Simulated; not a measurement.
# AgCl(001) (P2_1/m bulk, the cell from a database of computed structures, not from a measurement, 4 atomic planes (those closer than 0.6 Å count as one), 9 Å, AgCl-terminated): simulated STM

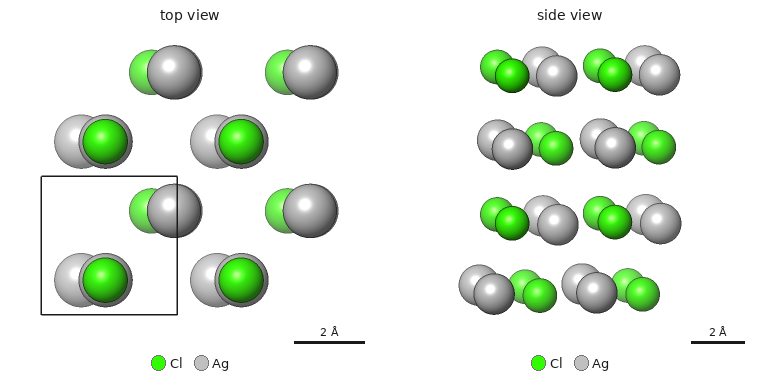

The relaxed structure from above and from the side.

The calculation used DFT PBE, scalar-relativistic, plane waves, PAW. Cutoff 420 eV, 15 × 15 k-points, Gaussian smearing 0.05 eV, dipole correction. The slab is a cut without reconstruction beyond its cell, at the source's lattice constants, with its lower half held fixed and the rest relaxed. No spin polarisation. The run warns that the functional's potential is rough in the thin density of the vacuum, where the tip is; weak contrasts and barriers may feel it.

Images follow the Tersoff–Hamann model: the current is the local density of the sample's states between the Fermi level and the bias, at the tip's centre. Zero bias is put in the middle of the gap by convention. Bias windows are sharp sums over the levels of the k mesh.

```cif
data_structure
_symmetry_space_group_name_H-M 'P 1'
_symmetry_Int_Tables_number 1
_cell_length_a 3.9269
_cell_length_b 4.0030
_cell_length_c 25.4987
_cell_angle_alpha 90.000
_cell_angle_beta 90.000
_cell_angle_gamma 90.000
_cell_volume 400.83
loop_
_atom_site_label
_atom_site_type_symbol
_atom_site_fract_x
_atom_site_fract_y
_atom_site_fract_z
_atom_site_occupancy
Cl1 Cl 0.81078 0.75000 0.33335 1
Ag1 Ag 0.29337 0.25000 0.34307 1
Ag2 Ag 0.98632 0.75000 0.43839 1
Cl2 Cl 0.46891 0.25000 0.44811 1
Cl3 Cl 0.96798 0.75000 0.55226 1
Ag3 Ag 0.47205 0.25000 0.55866 1
Ag4 Ag 0.97514 0.75000 0.65996 1
Cl4 Cl 0.46932 0.25000 0.66771 1
```

The last single point, restarted from the relaxation's density, took 4.7 min on 1 thread of Arm Neoverse V1 (shared host), peak memory 1.2 GiB.

### 1. One image

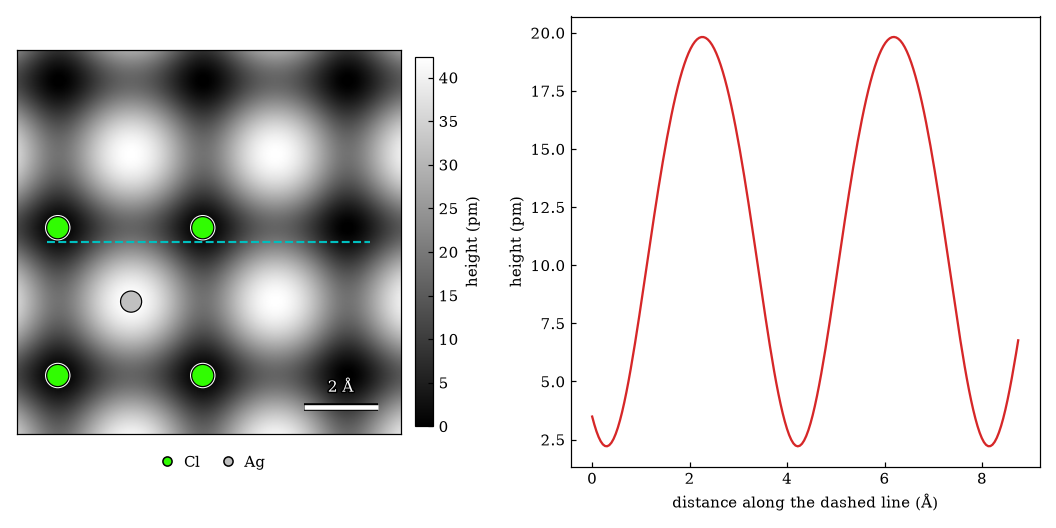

Constant-current image at a set point of 2.4 × 10⁻⁴ e/Å³ of this surface, sample bias +2.30 V. The atoms seen from above are drawn over one corner (deeper ones smaller). The right panel is the profile along the dashed line.

Question: Assign the bright and dark features to the surface structure.

Answer: The brightest spots lie over the top Ag atoms; the darkest points are over the top Cl atoms. The corrugation is 42 pm at a mean tip height of 3.0 Å.

### 2. Approach curves

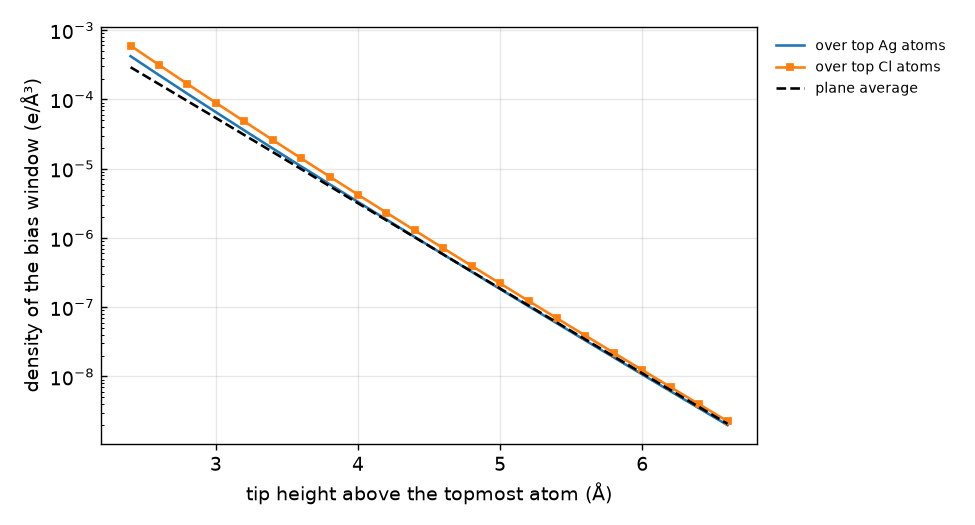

Approach curves over this surface at a sample bias of −1.70 V.

Question: Estimate the decay constant and the apparent barrier, and compare with the vacuum level, which the run puts 5.14 eV above zero bias.

Answer: Near 4 Å the plane average falls as exp(−2.84 z/Å), a factor of 17 per ångström, which gives an apparent barrier of 7.7 eV (0.952 eV Å² times the slope squared). The highest filled states lie 5.63 eV under the vacuum level. The apparent barrier is above 5.63 eV. At 4 Å the 0.26 eV of states nearest the highest filled state carry under 1 % of the density. The value exceeds even the 6.84 eV between the vacuum level and the deepest states of the window, so their depth alone doesn't explain it. States away from the zone centre decay faster, since their momentum along the surface adds to the barrier, and that may account for the rest.

### 3. States by depth

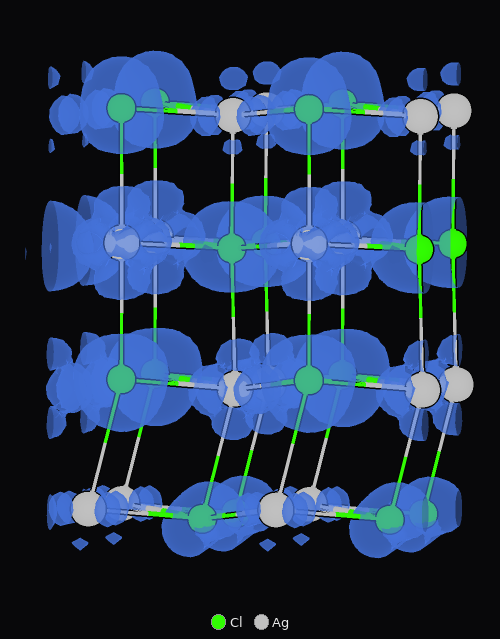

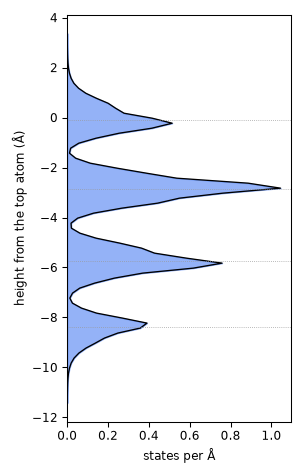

Density of all states between −1.10 and −0.75 eV (zero: the middle of the gap) of this surface: blue isosurface at 3.2 × 10⁻² e/Å³, seen from the side, and the full density summed over planes, the part near the nuclei included (dotted lines mark the atomic planes).

The first picture shows the smooth PAW orbitals' density alone, which lacks about 30 % of these states' charge, near the nuclei; the shares below count all of it.

Question: How is this energy window spread over the atomic planes?

Answer: The window holds 2.9 states per cell. Shares by plane (space cut midway between planes), top to bottom: AgCl 20 %, AgCl 38 %, AgCl 28 %, AgCl 14 %; the outer planes' shares include the vacuum, and density in a gap between layers is shared out between the planes on either side.

### 4. Bias series

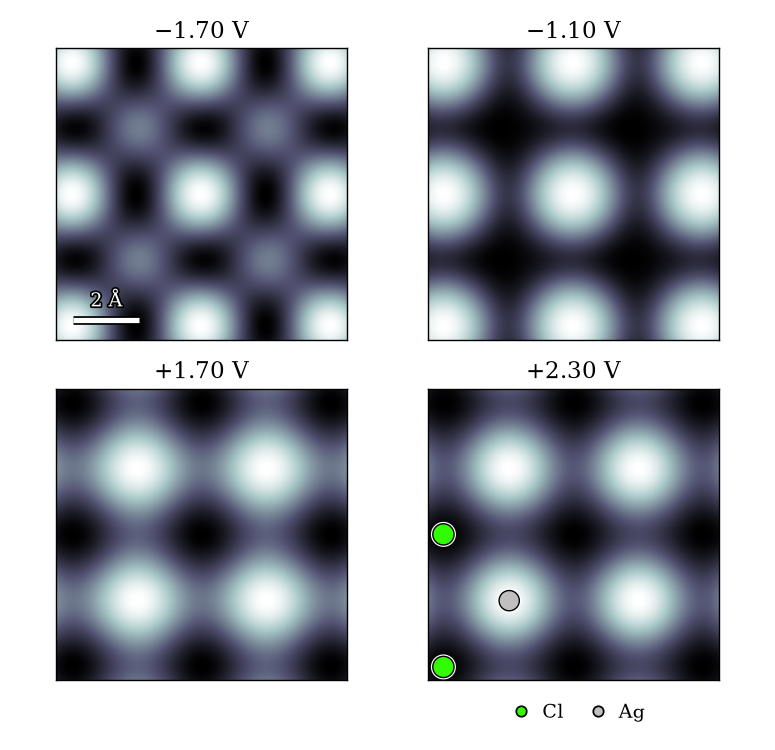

Constant-current images of this surface at 4 sample biases, each on its own colour scale; the last has the atoms seen from above drawn over one corner (deeper ones smaller).

Question: How do the images change with bias?

Answer:
```tsv
bias	set point (e/Å³)	corrugation	brightest over
−1.70 V	3.2 × 10⁻⁶	16 pm	top Cl atoms
−1.10 V	1.4 × 10⁻⁶	34 pm	top Cl atoms
+1.70 V	2.0 × 10⁻⁵	13 pm	top Ag atoms
+2.30 V	3.8 × 10⁻⁵	16 pm	top Ag atoms
```

The weakest contrasts here depend on the k mesh and on the tip.

On its k mesh the slab has a gap of 0.98 eV, inside which this model gives no current; semilocal functionals usually make such gaps too small.
